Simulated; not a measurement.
**CH5Al (triplet): one geometry, many settings at distance Al1–H4 along a hydrogen transfer = 1.806 Å**

What do other methods and options give for CH5Al (triplet) at this geometry, and how long do they take?

The runs use an electronic-structure code, Gaussian basis; the settings change from run to run.

10 further runs of the same task are left out: 1 for a mislabelled method, 7 that didn't finish, 2 set aside as unsound or not needed.

## (1) The geometry

The geometry derives from fragments relaxed apart (PBE0/def2-TZVP) and kept rigid, so it is no stationary point. A hydrogen atom is moved between rigid fragments.

7 atoms, charge 0, spin multiplicity 3.

Atoms are counted from 1 here; the program's logs count them from 0.

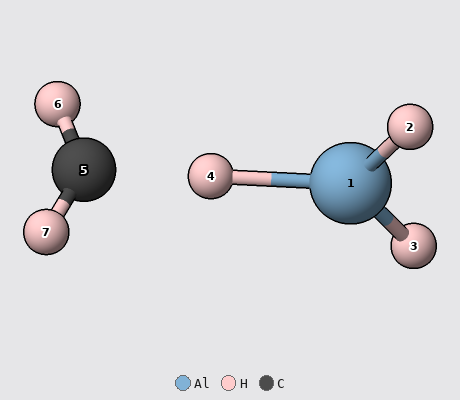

The geometry (aluminium light blue, hydrogen pink, carbon dark grey); atoms are numbered from 1 in the order of the file.

As a file:

```xyz
7
CH5Al
Al   -1.12207    0.00000    0.00000
H    -1.91500    1.37338    0.00000
H    -1.91500   -1.37338    0.00000
H     0.68393    0.00000    0.00000
C     2.32493    0.00000    0.00000
H     2.73940    0.00000    0.99616
H     2.73940    0.00000   -0.99616
```

## (2) BCCD(T) on ROHF/def2-SVP

Contents of in.yaml:

```yaml
crystal:
  periodic: [false, false, false]
  atoms:
    - {symbol: Al, position_ang: [-1.122073, 0.000000, 0.000000]}
    - {symbol: H, position_ang: [-1.914996, 1.373384, 0.000000]}
    - {symbol: H, position_ang: [-1.914996, -1.373384, 0.000000]}
    - {symbol: H, position_ang: [0.683927, 0.000000, 0.000000]}
    - {symbol: C, position_ang: [2.324927, 0.000000, 0.000000]}
    - {symbol: H, position_ang: [2.739395, 0.000000, 0.996161]}
    - {symbol: H, position_ang: [2.739395, 0.000000, -0.996161]}
basis:
  gaussian: {orbitals: def2-SVP}
magnetization: {spin_polarized: false, initial_magnetization: 2}
correlation: {method: bccd_t, electrons: valence}
```

On the command line:

```sh
$ dft run in.yaml --threads 1 --pin off --events-out ev --progress --plain --max-ram 2393MiB
```

Log:

```text
Functional definition: HF
  name "HF"
  cite "Fock, Z. Phys. 61, 126 (1930) doi:10.1007/BF01340294"
  parent pbe
  exchange = exact_x
  correlation = 0
567 factors; integrals over basis functions are off by at most 2.0e-3 eV
mean field evaluation 1: about -7683.2973 eV, gradient 1.4e1 eV
mean field evaluation 2: about -7683.2997 eV, gradient 1.4e1 eV
mean field evaluation 4: about -7684.6948 eV, gradient 2.6e0 eV
mean field evaluation 8: about -7684.8197 eV, gradient 1.1e-1 eV
mean field evaluation 16: about -7684.7810 eV, gradient 9.9e-1 eV
mean field evaluation 32: about -7684.8069 eV, gradient 1.2e0 eV
mean field evaluation 64: about -7678.0004 eV, gradient 5.9e-1 eV
mean field evaluation 96: about -7677.5683 eV, gradient 1.4e-1 eV
mean field -7684.81980159 eV, -282.4119187503 hartree, gradient 2.9e-6 eV, S^2 2.000000; 3 other end points of the search recorded, 0 dependent functions left out
determinant -7684.81980159 eV, -282.4119187503 hartree, with singles and doubles -7691.17672005 eV, -282.6455311952 hartree
determinant -7682.22906728 eV, -282.3167110207 hartree, with singles and doubles -7688.99027061 eV, -282.5651806600 hartree
6 core orbitals not correlated: weight in the atoms' cores, before any rotation towards them, 1.000 or more for the frozen orbitals, at most 0.000 for the correlated occupied ones
reference -7684.81980159 eV, -282.4119187503 hartree; 7, 5 occupied and 44, 46 virtual orbitals, 567 factors
second order -5.02391907 eV of doubles, -0.14560200 eV of singles
cycle   1  -6.36251139 eV  change   -5.6e-3 eV  update   7.9e-3
cycle   2  -6.35761924 eV  change    4.9e-3 eV  update   3.6e-3
cycle   3  -6.35534906 eV  change    2.3e-3 eV  update   2.0e-3
cycle   4  -6.35532925 eV  change    2.0e-5 eV  update   7.4e-4
cycle   5  -6.35564066 eV  change   -3.1e-4 eV  update   2.8e-4
cycle   6  -6.35568996 eV  change   -4.9e-5 eV  update   1.2e-4
cycle   7  -6.35575438 eV  change   -6.4e-5 eV  update   4.8e-5
cycle   8  -6.35577449 eV  change   -2.0e-5 eV  update   1.7e-5
cycle   9  -6.35577645 eV  change   -2.0e-6 eV  update   6.2e-6
perturbative correction -0.12463426 eV, -0.0045802247 hartree
Total energy: -7691.30021230 eV, -282.6500694513 hartree
```

Run time: 4.2 s. Hardware: 1 thread of Arm Neoverse V1, shared host.

From the report: correlation -6.4804 eV; largest double amplitude 0.04.

## (3) MP2 on UHF/cc-pVDZ

Changes to in.yaml since step 2:

```diff
@@ -11,4 +11,6 @@
 basis:
-  gaussian: {orbitals: def2-SVP}
-magnetization: {spin_polarized: false, initial_magnetization: 2}
-correlation: {method: bccd_t, electrons: valence}
+  gaussian: {orbitals: cc-pVDZ}
+magnetization: {spin_polarized: true, initial_magnetization: 2}
+hamiltonian: {pseudopotentials: {relativity: none}}
+correlation: {method: mp2, electrons: outside_noble_gas}
+scf: {lower_state_search: off}
```

The command is unchanged.

Log:

```text
Functional definition: HF
  name "HF"
  cite "Fock, Z. Phys. 61, 126 (1930) doi:10.1007/BF01340294"
  parent pbe
  exchange = exact_x
  correlation = 0
these checks for a lower state are left out or cut short: stability, starts, cluster_reference, orbital_swaps, neighbouring_geometries, increment
529 factors; integrals over basis functions are off by at most 1.2e-3 eV
mean field evaluation 1: about -7686.3693 eV, gradient 1.2e1 eV
mean field evaluation 2: about -7686.3700 eV, gradient 1.2e1 eV
mean field evaluation 4: about -7687.9641 eV, gradient 2.3e0 eV
mean field evaluation 8: about -7688.0838 eV, gradient 2.3e-3 eV
mean field -7688.08376715 eV, -282.5318672726 hartree, gradient 2.0e-6 eV, S^2 2.053492; 0 other end points of the search recorded, 0 dependent functions left out
6 core orbitals not correlated: weight in the atoms' cores, before any rotation towards them, 1.000 or more for the frozen orbitals, at most 0.000 for the correlated occupied ones
reference -7688.08376715 eV, -282.5318672726 hartree; 7, 5 occupied and 44, 46 virtual orbitals, 529 factors
second order -4.93313634 eV of doubles, -0.00000000 eV of singles
Total energy: -7693.01690350 eV, -282.7131566893 hartree
Checks for a lower state left out: stability, starts, cluster_reference, orbital_swaps, neighbouring_geometries, increment
```

Run time: 0.36 s. Hardware: 1 thread of Arm Neoverse V1, shared host.

From the report: ⟨S²⟩ of the determinant 2.053 (pure triplet: 2.00).

## (4) CCSD on UHF/6-31G*

Changes to in.yaml since step 3:

```diff
@@ -11,6 +11,5 @@
 basis:
-  gaussian: {orbitals: cc-pVDZ}
+  gaussian: {orbitals: "6-31G*", fitting: {mean_field: def2-universal-jkfit}, point_charges: [{charge: -1.00, position_ang: [7.651, -0.510, -0.024]}]}
 magnetization: {spin_polarized: true, initial_magnetization: 2}
-hamiltonian: {pseudopotentials: {relativity: none}}
-correlation: {method: mp2, electrons: outside_noble_gas}
-scf: {lower_state_search: off}
+correlation: {method: ccsd, electrons: outside_noble_gas}
+accuracy: high
```

Same command.

Log:

```text
Functional definition: HF
  name "HF"
  cite "Fock, Z. Phys. 61, 126 (1930) doi:10.1007/BF01340294"
  parent pbe
  exchange = exact_x
  correlation = 0
293 factors; integrals over basis functions are off by at most 9.8e-2 eV
mean field evaluation 1: about -7686.0143 eV, gradient 1.1e1 eV
mean field evaluation 2: about -7687.2060 eV, gradient 4.3e0 eV
mean field evaluation 4: about -7687.5249 eV, gradient 9.2e-1 eV
mean field evaluation 8: about -7686.0147 eV, gradient 1.1e1 eV
mean field evaluation 16: about -7680.5482 eV, gradient 1.0e1 eV
mean field evaluation 32: about -7674.4328 eV, gradient 2.8e-1 eV
mean field evaluation 64: about -7685.4097 eV, gradient 5.3e-4 eV
mean field -7687.54467898 eV, -282.5120561474 hartree, gradient 5.5e-8 eV, S^2 2.056192; 2 other end points of the search recorded, 0 dependent functions left out
determinant -7687.54467898 eV, -282.5120561474 hartree, with singles and doubles -7692.54655829 eV, -282.6958718217 hartree
determinant -7685.40966733 eV, -282.4335959165 hartree, with singles and doubles -7690.85602080 eV, -282.6337457151 hartree
6 core orbitals not correlated: weight in the atoms' cores, before any rotation towards them, 1.000 or more for the frozen orbitals, at most 0.000 for the correlated occupied ones
reference -7687.54467898 eV, -282.5120561474 hartree; 7, 5 occupied and 31, 33 virtual orbitals, 293 factors
second order -3.93905894 eV of doubles, -0.00000000 eV of singles
cycle   1  -5.00197705 eV  change   -9.8e-5 eV  update   1.1e-3
cycle   2  -5.00241981 eV  change   -4.4e-4 eV  update   7.6e-4
cycle   3  -5.00256800 eV  change   -1.5e-4 eV  update   3.2e-4
cycle   4  -5.00262067 eV  change   -5.3e-5 eV  update   1.2e-4
cycle   5  -5.00272069 eV  change   -1.0e-4 eV  update   4.0e-5
cycle   6  -5.00281241 eV  change   -9.2e-5 eV  update   1.5e-5
cycle   7  -5.00283328 eV  change   -2.1e-5 eV  update   4.4e-6
cycle   8  -5.00283620 eV  change   -2.9e-6 eV  update   1.8e-6
cycle   9  -5.00283475 eV  change    1.4e-6 eV  update   5.8e-7
cycle  10  -5.00283450 eV  change    2.5e-7 eV  update   1.9e-7
cycle  11  -5.00283459 eV  change   -9.1e-8 eV  update   7.9e-8
cycle  12  -5.00283464 eV  change   -4.4e-8 eV  update   3.9e-8
cycle  13  -5.00283465 eV  change   -1.1e-8 eV  update   2.7e-8
cycle  14  -5.00283453 eV  change    1.1e-7 eV  update   4.5e-8
cycle  15  -5.00283450 eV  change    3.5e-8 eV  update   1.9e-8
cycle  16  -5.00283450 eV  change   -1.5e-9 eV  update   1.1e-8
cycle  17  -5.00283450 eV  change   4.8e-10 eV  update   7.4e-9
cycle  18  -5.00283450 eV  change   9.3e-10 eV  update   3.2e-9
cycle  19  -5.00283450 eV  change    1.5e-9 eV  update   1.2e-9
cycle  20  -5.00283450 eV  change   1.6e-11 eV  update  4.2e-10
Total energy: -7692.54751347 eV, -282.6959069241 hartree
```

It took 2 s on 1 thread of Arm Neoverse V1, shared host.

From the report: ⟨S²⟩ of the determinant 2.056 (pure triplet: 2.00); correlation -5.0028 eV; T1 0.018; largest double amplitude 0.04.

## (5) MP2 on ROHF/cc-pVDZ

Changes to in.yaml since step 4:

```diff
@@ -11,5 +11,5 @@
 basis:
-  gaussian: {orbitals: "6-31G*", fitting: {mean_field: def2-universal-jkfit}, point_charges: [{charge: -1.00, position_ang: [7.651, -0.510, -0.024]}]}
-magnetization: {spin_polarized: true, initial_magnetization: 2}
-correlation: {method: ccsd, electrons: outside_noble_gas}
-accuracy: high
+  gaussian: {orbitals: cc-pVDZ}
+magnetization: {spin_polarized: false, initial_magnetization: 2}
+correlation: {method: mp2, electrons: outside_noble_gas}
+scf: {lower_state_search: full}
```

Launched as before.

Log:

```text
Functional definition: HF
  name "HF"
  cite "Fock, Z. Phys. 61, 126 (1930) doi:10.1007/BF01340294"
  parent pbe
  exchange = exact_x
  correlation = 0
529 factors; integrals over basis functions are off by at most 1.2e-3 eV
mean field evaluation 1: about -7686.2800 eV, gradient 1.4e1 eV
mean field evaluation 2: about -7686.2807 eV, gradient 1.4e1 eV
mean field evaluation 4: about -7687.6476 eV, gradient 2.6e0 eV
mean field evaluation 8: about -7687.7731 eV, gradient 1.2e-1 eV
mean field evaluation 16: about -7685.2261 eV, gradient 9.0e-4 eV
mean field evaluation 32: about -7685.2249 eV, gradient 2.7e-5 eV
mean field evaluation 64: about -7687.6579 eV, gradient 2.4e0 eV
mean field evaluation 96: about -7687.7733 eV, gradient 2.0e-3 eV
mean field -7687.77325800 eV, -282.5204562718 hartree, gradient 2.6e-6 eV, S^2 2.000000; 9 other end points of the search recorded, 0 dependent functions left out
mean field evaluation 128: about -7687.9641 eV, gradient 2.3e0 eV
6 core orbitals not correlated: weight in the atoms' cores, before any rotation towards them, 1.000 or more for the frozen orbitals, at most 0.000 for the correlated occupied ones
reference -7687.77325800 eV, -282.5204562718 hartree; 7, 5 occupied and 44, 46 virtual orbitals, 529 factors
second order -5.08835242 eV of doubles, -0.14398313 eV of singles
Total energy: -7693.00559356 eV, -282.7127410568 hartree
```

Wall time 1.9 s (1 thread of Arm Neoverse V1, shared host).

(Part 1 of 2 ends here.)
